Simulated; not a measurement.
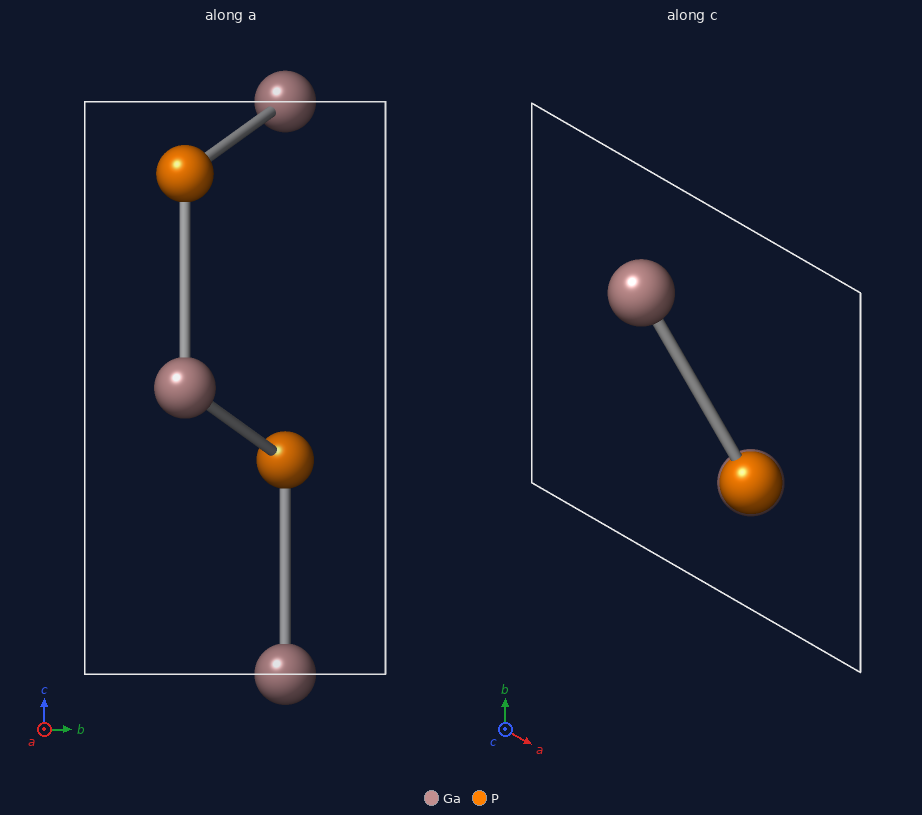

View along the a axis and along the c axis, drawn as a ball-and-stick model. The parallelepiped is the simulation cell.

The program read this input:
```yaml
crystal:
  lattice:
    - [3.99538764, 0.0, 0.0]
    - [-1.99769382, 3.4601071942, 0.0]
    - [0.0, 0.0, 6.5862500392]
  atoms:
    - { symbol: Ga, position: [0.6666666667, 0.3333333333, 0.50005449] }
    - { symbol: Ga, position: [0.3333333333, 0.6666666667, 5.449e-05] }
    - { symbol: P, position: [0.6666666667, 0.3333333333, 0.87394551] }
    - { symbol: P, position: [0.3333333333, 0.6666666667, 0.37394551] }
basis:
  ecutwfc: 420
kpoints:
  mp_grid: { grid: [12, 12, 4] }
hamiltonian:
  xc: lda
scf:
  occupations: { method: gaussian, width: 0.05 }
output:
  forces: true
  stress: true
  eigenvalues: true
```
Run as:
```sh
dft run input.yaml --threads 1 --pin off --max-ram 2560MiB --backend cpu --events-out ev --progress --plain --runs-dir out
```

All computed values are from DFT LDA, scalar-relativistic, plane waves, PAW. Settings: plane-wave cutoff 420 eV, k-mesh 12×12×4, Gaussian smearing of 0.05 eV, no spin polarisation.

Question: Is the electronic structure metallic or gapped?

Answer: A semiconductor at this level, with a gap of 0.68 eV on the k-mesh (the true edges may lie between mesh points, so the gap can be somewhat smaller).

Question: How far is the cell from zero pressure?

Answer: The computed pressure is -9.6 GPa (stretched: it would shrink).

The initial geometry was a structure listed in the Materials Project. The cell was then strained or its atoms displaced on purpose. A calculation with the program used it as input.

At this level of theory the cell isn't at rest (stretched, at -10 GPa), so its distances can differ from those at equilibrium, the more so the softer the solid.

Run time: the LDA single point behind this (4 atoms in its input) took 19 s of wall time on one thread of Intel Xeon at 2.5 GHz (Skylake/Cascade Lake), with a peak memory of 0.38 GiB. The host was shared, and the program was a development build.
